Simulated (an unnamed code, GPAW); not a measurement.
# PtSeO (model structure): second-harmonic generation and kin

Wanted: χ(2) of PtSeO (model structure) below and across the gap. The cell was made here by substitution or stacking, whether or not such a phase is known. The cell is first relaxed with the unnamed code.

Calculated with GPAW 26.7.0; DFT, RPBE, plane-wave PAW (GPAW data sets), scalar-relativistic, independent-particle second-harmonic generation.

## (1) The structure

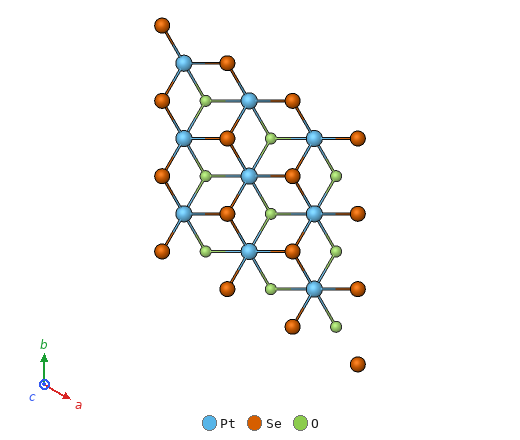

The starting structure, seen from above (platinum blue, selenium orange, oxygen green). 3×3×1 cells are drawn. Bonds to atoms that aren't drawn are left out. Some periodic images of atoms are drawn too.

The cell holds 3 atoms: 1 Pt, 1 Se and 1 O. Its edges and angles: a = 3.324 Å, b = 3.324 Å, c = 28.391 Å, α = 90.0°, β = 90.0°, γ = 120.0°. All S replaced by O in a single layer of PtSeS. Vacuum lies along c. The height across the vacuum is the one that the program set for its solve, not the one typed.

## (2) Relaxation

The structure was built or cut out here, so it is relaxed before any spectrum is computed.

This step: DFT, RPBE, plane-wave PAW, default files, scalar-relativistic, relaxation (unnamed code).

File input.yaml:

```yaml
crystal:
  lattice:
    - [3.3244358446, -2.9e-09, 0.0]
    - [-1.6622179198, 2.8790458961, 0.0]
    - [0.0, 0.0, 18.54275283]
  atoms:
    - { symbol: Pt, position: [0.3333333333, 0.6666666667, 0.4968024] }
    - { symbol: Se, position: [0.0, 0.0, 0.56189807] }
    - { symbol: O, position: [0.6666666667, 0.3333333333, 0.43810193] }
  periodic: [true, true, false]
kpoints:
  mp_grid: { grid: [8, 8, 1] }
scf:
  occupations: { method: fermi_dirac, width: 0.05 }
hamiltonian:
  xc: rpbe
output:
  forces: true
  stress: true
relax:
  f_tol: 0.02
  max_steps: 50
  cell: {}
```

Run with:

```sh
dft run input.yaml --threads 1 --pin off --max-ram 4096MiB --backend cpu --events-out ev --progress --plain --runs-dir out
```

Numbers of over 12 decimals in the logs are rounded to 6 here.

The program printed:

```text
[...]
F+E_penalty+E_count = -18579.38180989 eV   max|allowed force component| = 5.140e-3 eV/Å   (the final SCF, on the basis selected at the relaxed cell)
  cell:  # Å, volume = 302.8545 Å³
    - [3.509627, -3.0545543738722667e-9, 0]
    - [-1.754814, 3.039426, 0]
    - [0, 0, 28.391042]
  atoms:
    - { symbol: Pt, position: [0.333333, 0.666667, 0.321795] }
    - { symbol: Se, position: [7.472896781308913e-19, 0, 0.367578] }
    - { symbol: O, position: [0.666667, 0.333333, 0.288219] }
[key lines of the parts left out:]
SCF converged after 9 iterations
Free energy (F): -18579.381810 eV
Fermi energy:    -5.664235 eV
P = ½ c Tr σ = 0.0179 N/m
```

The job ended after 48 s (1 thread of Arm Neoverse V1, shared host; peak memory 0.45 GiB).

With the open boundary the program solves in a cell lengthened to 28.4 Å along the normal; volumes below are of that cell.

The steps of the relaxation:

| step | energy less that of the first step (eV) | largest force component (eV/Å) | volume (Å³) |
| --- | --- | --- | --- |
| 1 | 0.0000 | 4.2054 | 271.74 |
| 2 | -0.5705 | 0.6509 | 298.84 |
| 3 | -0.5804 | 0.1232 | 300.81 |
| 4 | -0.5814 | 0.0192 | 301.49 |
| 5 | -0.5814 | 0.0007 | 301.48 |
| 6* | -0.5957 | 0.0019 | 301.48 |
| 7 | -0.5958 | 0.0051 | 302.85 |
| 8* | -0.5960 | 0.0051 | 302.85 |

Relaxation steps marked * repeat the geometry before them on a plane-wave basis chosen anew for their cell, so energy and pressure can jump there.

Forces are held to the 6 operations that the run works with; a distortion that breaks them can't arise in this run.

```csv
cell as run,before,after,change
a (Å),3.324,3.510,+5.6 %
b (Å),3.324,3.510,+5.6 %
```

The atoms that moved most (Å, along periodic axes as changes of fractional coordinates times the final cell, across vacuum about the mean position):

```csv
atom,dx,dy,dz,length
Pt1,0.000,0.000,-0.076,0.076
O3,0.000,0.000,0.059,0.059
Se2,0.000,0.000,0.017,0.017
```

The relaxed structure:

```xyz
3
Lattice="3.5096 0.0000 0.0000 -1.7548 3.0394 0.0000 0.0000 0.0000 28.3910" Properties=species:S:1:pos:R:3
Pt    0.0000    2.0263    9.1361
Se    0.0000    0.0000   10.4359
O     1.7548    1.0131    8.1828
```

The relaxation ends with a largest force component of 0.0051 eV/Å.

## (3) Ground state

The self-consistent density comes first; it also tells whether there is a gap, which decides the occupations and the need for a Drude term.

This step: DFT, RPBE, plane-wave PAW (GPAW data sets), scalar-relativistic, ground state (GPAW 26.7.0).

The cell differs from the one that the last finished run ended in (c 28.391 → 18.543 Å).

File gs.py:

```python
from ase import Atoms
from ase.dft.bandgap import bandgap
from gpaw import GPAW, PW, FermiDirac

atoms = Atoms(['Pt', 'Se', 'O'],
              cell=[[3.509627287908, -0.000000003080, 0.000000000000],
                    [-1.754813641287, 3.039426390683, 0.000000000000],
                    [0.000000000000, 0.000000000000, 18.542752830000]],
              scaled_positions=[[0.333333333333, 0.666666666667, 0.490654627400],
                                [0.000000000000, 0.000000000000, 0.560753885800],
                                [0.666666666667, 0.333333333333, 0.439246114200]],
              pbc=[True, True, False])
atoms.calc = GPAW(mode=PW(450), xc='RPBE', kpts={'size': (7, 7, 1), 'gamma': True},
                  occupations=FermiDirac(0.05), maxiter=150, txt='gs.txt')
print('energy (eV)', atoms.get_potential_energy())
print('Fermi level (eV)', atoms.calc.get_fermi_level())
print('valence electrons', atoms.calc.get_number_of_electrons())
print('gap (eV)', bandgap(atoms.calc, output=None)[0])
print('direct gap (eV)', bandgap(atoms.calc, direct=True, output=None)[0])
atoms.calc.write('gs.gpw')
```

Run with:

```sh
OMP_NUM_THREADS=1 python gs.py
```

The program printed:

```text
__  _  _
 | _ |_)|_||  |
 |__||  | ||/\| - 26.7.0

Versions:
  Python: 3.12.14
  ASE:    3.29.0
  Numpy:  2.5.5
  Scipy:  1.18.1
  Libxc:  7.0.0

Input parameters:
  mode=PW(ecut=450.000000),
  kpts=MonkhorstPack(size=(7, 7, 1), gamma=True),
  maxiter=150,
  occupations=Occupations(name='fermi-dirac', width=0.05, fixmagmom=False),
  xc=XC(name='RPBE')

Diagonalizing LCAO Hamiltonian
Converting LCAO to pw mode

[...]
|         18 |         3.200 |     0.000 |
|         19 |         3.934 |     0.000 |

Gap: 1.023 eV
Transition (v -> c):
  (s=0, k=2, n=13, [0.29, -0.14, 0.00]) -> (s=0, k=6, n=14, [0.43, 0.29, 0.00])
Direct/indirect transitions are different
Direct gap: 1.351 eV
Transition at: (s=0, k=6, n=13, [0.43, 0.29, 0.00])
vacuum-level: 3.159  # V

--- standard output ---
energy (eV) -13.652302
Fermi level (eV) -2.485847
valence electrons 28.0
gap (eV) 1.022562
direct gap (eV) 1.351174
[key lines of the parts left out:]
Converged in 16 steps
Free energy:     -13.652308
dipole moment: (-8.803398, -9.806759, 0.200250)  # |e|*Ang
```

Numbers from this step:

* energy: -13.65 eV
* Fermi energy: -2.486 eV
* gap on the k-mesh: 1.023 eV
* direct gap on the mesh: 1.351 eV
* electrons: 28

There is a gap, 1.02 eV on this mesh (points off the mesh can give less).

## (4) Momentum matrix elements

First the matrix elements, on the mesh without point-group folding.

This step: DFT, RPBE, plane-wave PAW (GPAW data sets), scalar-relativistic, bands at fixed density, momentum matrix elements (GPAW 26.7.0).

File nlo.py:

```python
from ase.dft.bandgap import bandgap
from gpaw import GPAW, FermiDirac
from gpaw.nlopt.matrixel import make_nlodata

calc = GPAW('gs.gpw').fixed_density(kpts={'size': (18, 18, 1), 'gamma': True}, nbands=33, convergence={'bands': 27},
                                    occupations=FermiDirac(0.001), symmetry={'point_group': False, 'time_reversal': True}, txt='nlo.txt')
print('gap (eV)', bandgap(calc, output=None)[0])
print('direct gap (eV)', bandgap(calc, direct=True, output=None)[0])
print('top band over the Fermi level (eV)', min(calc.get_eigenvalues(kpt=k)[26] for k in range(len(calc.get_ibz_k_points()))) - calc.get_fermi_level())
calc.write('nlo.gpw', mode='all')
make_nlodata('nlo.gpw', ni=0, nf=27).write('mml.npz')
```

Run with:

```sh
OMP_NUM_THREADS=1 python nlo.py
```

The program printed:

```text
Diagonalizing LCAO Hamiltonian
Converting LCAO to pw mode
convergence criteria:
- Maximum integral of absolute [eigenst]ate change: 4e-08 eV^2 / valence electron
maximum number of iterations: 150

SCF iterations
|iter     |      energy | eigst |  dens |
|iter:   1||             | +2.58 |       |
|iter:   2||             | +1.02 |       |
|iter:   3||             | -0.42 |       |
[...]
|iter:   7||             | -5.95 |       |
|iter:   8||             | -6.97 |       |
|iter:   9||             | -7.55c|       |
SCF steps: 9
  __  _  _
 | _ |_)|_||  |
[...]
Python: 3.12.14
  ASE:    3.29.0
  Numpy:  2.5.5
  Scipy:  1.18.1
  Libxc:  7.0.0

Input parameters:
  mode=PW(ecut=450.000000),
  convergence={'bands': 27},
  gpts=array([18, 18, 96]),
  kpts=MonkhorstPack(size=(18, 18, 1), gamma=True),
  maxiter=150,
  nbands=33,
  occupations=Occupations(name='fermi-dirac', width=0.001, fixmagmom=False),
  parallel={},
  symmetry=Symmetry(point_group=False),
  xc=XC(name='RPBE')

--- standard output ---
gap (eV) 0.907323
direct gap (eV) 1.307110
top band over the Fermi level (eV) 11.087643
Calculating momentum matrix elements for spin channel 0.
```

Read-outs, printed or worked out from the files:

* direct gap on the mesh: 1.307 eV

## (5) Second-harmonic generation

χ(2) couples two photons to one and vanishes in a crystal with a centre of inversion.

This step: DFT, RPBE, plane-wave PAW (GPAW data sets), scalar-relativistic, independent-particle second-harmonic generation (GPAW 26.7.0).

File shg.py:

```python
import numpy as np
from gpaw.mpi import world
from gpaw.nlopt.basic import NLOData
from gpaw.nlopt.shg import get_shg

nlodata = NLOData.load('mml.npz', comm=world)
w = np.linspace(0.05, 6, 121)
for pol in ['xxy', 'xxz', 'zxx', 'zzz']:
    x = get_shg(nlodata, freqs=w, eta=0.05, pol=pol, eshift=0, gauge='lg', out_name=f'shg_{pol}.npy')
    np.savetxt(f'shg_{pol}.txt', np.c_[w, x[1].real * 1e12, x[1].imag * 1e12], fmt='%.5g', header='eV, Re and Im chi(2) in pm/V')
```

Run with:

```sh
OMP_NUM_THREADS=1 python shg.py
```

The program printed:

```text

--- standard output ---
Calculating SHG spectrum (in 1 cores).
Calculation in the lg gauge for element xxy.

Calculating SHG spectrum (in 1 cores).
Calculation in the lg gauge for element xxz.

Calculating SHG spectrum (in 1 cores).
Calculation in the lg gauge for element zxx.

Calculating SHG spectrum (in 1 cores).
Calculation in the lg gauge for element zzz.
```

Read-outs, printed or worked out from the files:

| Property | Result |
| --- | --- |
| largest chi(2) component at low energy | 156.0 nm pm/V |
| largest chi(2) at a resonance | 803.3 nm pm/V |

The |χ(2)(−2ω;ω,ω)| by pump photon energy; values in nm pm/V:

```csv
pump photon energy (eV),xxy,xxz,zxx,zzz
1,470,322,83.3,150
2,175,33.4,135,67.7
3,81.9,211,109,178
4,203,127,324,91.3
5,22.9,25.5,68.3,128
6,10.6,10.1,80.5,81.8
```

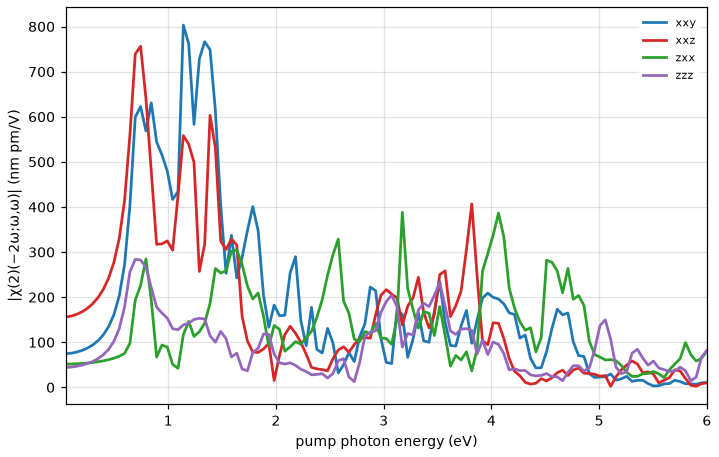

|χ(2)(−2ω;ω,ω)|, plotted against pump photon energy.

## (6) Shift current

The shift current is the intrinsic part of the bulk photovoltaic effect.

This step: DFT, RPBE, plane-wave PAW (GPAW data sets), scalar-relativistic, independent-particle shift current (GPAW 26.7.0).

File shift.py:

```python
import numpy as np
from gpaw.mpi import world
from gpaw.nlopt.basic import NLOData
from gpaw.nlopt.shift import get_shift

nlodata = NLOData.load('mml.npz', comm=world)
w = np.linspace(0.0, 8, 121)
for pol in ['xxy', 'xxz', 'zxx', 'zzz']:
    x = get_shift(nlodata, freqs=w, eta=0.1, pol=pol, eshift=0, Etol=0.01, out_name=f'shift_{pol}.npy')
    np.savetxt(f'shift_{pol}.txt', np.c_[w, x[1].real * 1e6], fmt='%.5g', header='eV, sigma in uA/V^2')
```

Run with:

```sh
OMP_NUM_THREADS=1 python shift.py
```

The program printed:

```text

--- standard output ---
Calculating shift current (in 1 cores).
Calculation for element xxy.

Calculating shift current (in 1 cores).
Calculation for element xxz.

Calculating shift current (in 1 cores).
Calculation for element zxx.

Calculating shift current (in 1 cores).
Calculation for element zzz.
```

Numbers from this step:

| Property | Result |
| --- | --- |
| largest shift conductivity in size | 30.38 nm uA/V² |

Table of shift-current conductivity by photon energy; values in nm uA/V²:

```
photon energy (eV)    xxy    xxz    zxx      zzz
                 0      0      0      0        0
                 1  -1.36  0.284   1.29    0.467
                 2  -10.6   2.53   9.84     1.33
                 3  -17.0  -2.19   6.72   -0.707
                 4   2.26  -11.5   1.40    -2.93
                 5  -1.33  -3.30   3.97     1.50
                 6   4.00  -2.52   3.04     6.45
                 7   1.44  -6.13   4.15  -0.0282
                 8  -2.51  -3.50  -2.79    0.426
```

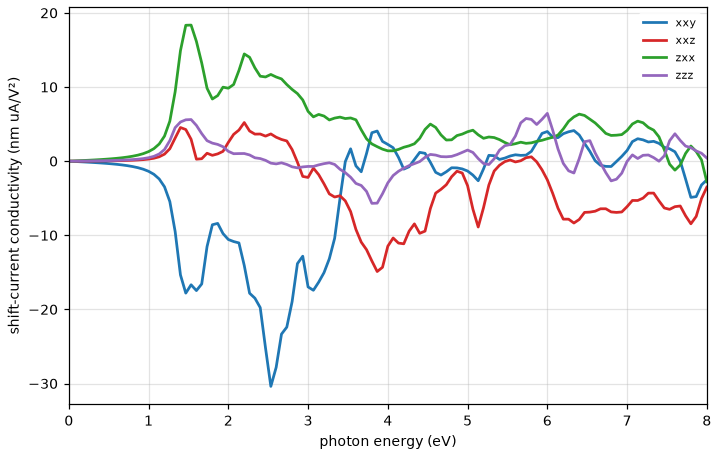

Shift-current conductivity against photon energy.

## (7) Broadening in the shift current, 0.2 eV

Only the lines' width or shape changes, not the transitions.

File shift.py:

```python
import numpy as np
from gpaw.mpi import world
from gpaw.nlopt.basic import NLOData
from gpaw.nlopt.shift import get_shift

nlodata = NLOData.load('mml.npz', comm=world)
w = np.linspace(0.0, 8, 121)
for pol in ['xxy', 'xxz']:
    x = get_shift(nlodata, freqs=w, eta=0.2, pol=pol, eshift=0, Etol=0.01, out_name=f'shift_{pol}.npy')
    np.savetxt(f'shift_{pol}.txt', np.c_[w, x[1].real * 1e6], fmt='%.5g', header='eV, sigma in uA/V^2')
```

Run with:

```sh
OMP_NUM_THREADS=1 python shift.py
```

The program printed:

```text

--- standard output ---
Calculating shift current (in 1 cores).
Calculation for element xxy.

Calculating shift current (in 1 cores).
Calculation for element xxz.
```

Numbers from this step:

* largest shift conductivity in size: 22.04 nm uA/V²

Shift-current conductivity against photon energy; values in nm uA/V²:

```
photon energy (eV)    xxy    xxz
                 0      0      0
                 1  -2.47  0.484
                 2  -11.0   2.23
                 3  -14.6  -1.57
                 4  0.995  -10.7
                 5  -1.15  -3.97
                 6   2.76  -3.14
                 7   1.31  -5.78
                 8  -2.11  -4.10
```

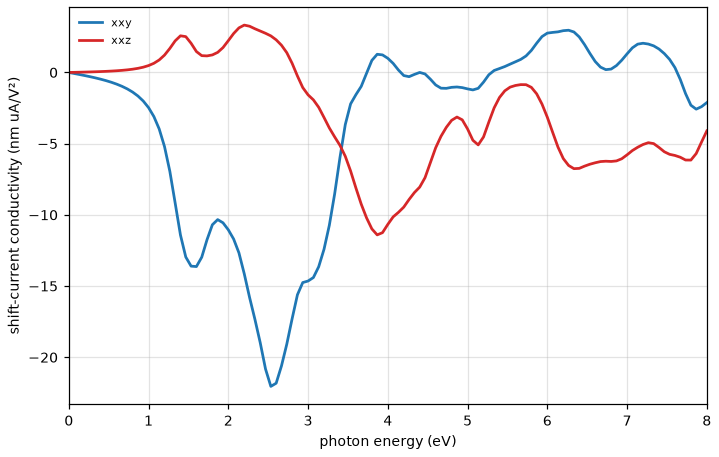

Shift-current conductivity, plotted against photon energy.

## (8) Summary of results

- largest chi(2) component at low energy (second-harmonic generation, xxz): 156 nm pm/V
- largest shift conductivity in size (shift current): 30.4 nm uA/V²
- largest shift conductivity in size (broadening in the shift current, 0.2 eV): 22.0 nm uA/V²

**Reading.** The largest component at low energy is 156 nm pm/V; the highest resonance of the components run reaches 803 nm pm/V on the program's fine grid, a height that hangs on mesh and broadening. Heights and fine structure depend on the k-mesh and the broadening typed. These are independent-particle sums without local fields or excitons, and a gap that is too small makes χ(2) too large. The scripts print values over the cell's volume; the tables give them times the cell height, 1.85 nm. Far below the gap xxz and zxx should agree (Kleinman symmetry); they don't here, so these values are doubtful. Spin-orbit coupling is left out although heavy atoms are present.

[Machine, clock and banner lines and Python warnings are left out of the logs.]

[Logs are printed without paths, hosts, clocks, repeated set-up lines and the standing remarks that a program may print on its own settings, such as how far it seeks lower states.]

[Hosts, paths, dates, database ids (printed as entryN), source tags and the programs' standing remarks are cut or masked in the printed files.]
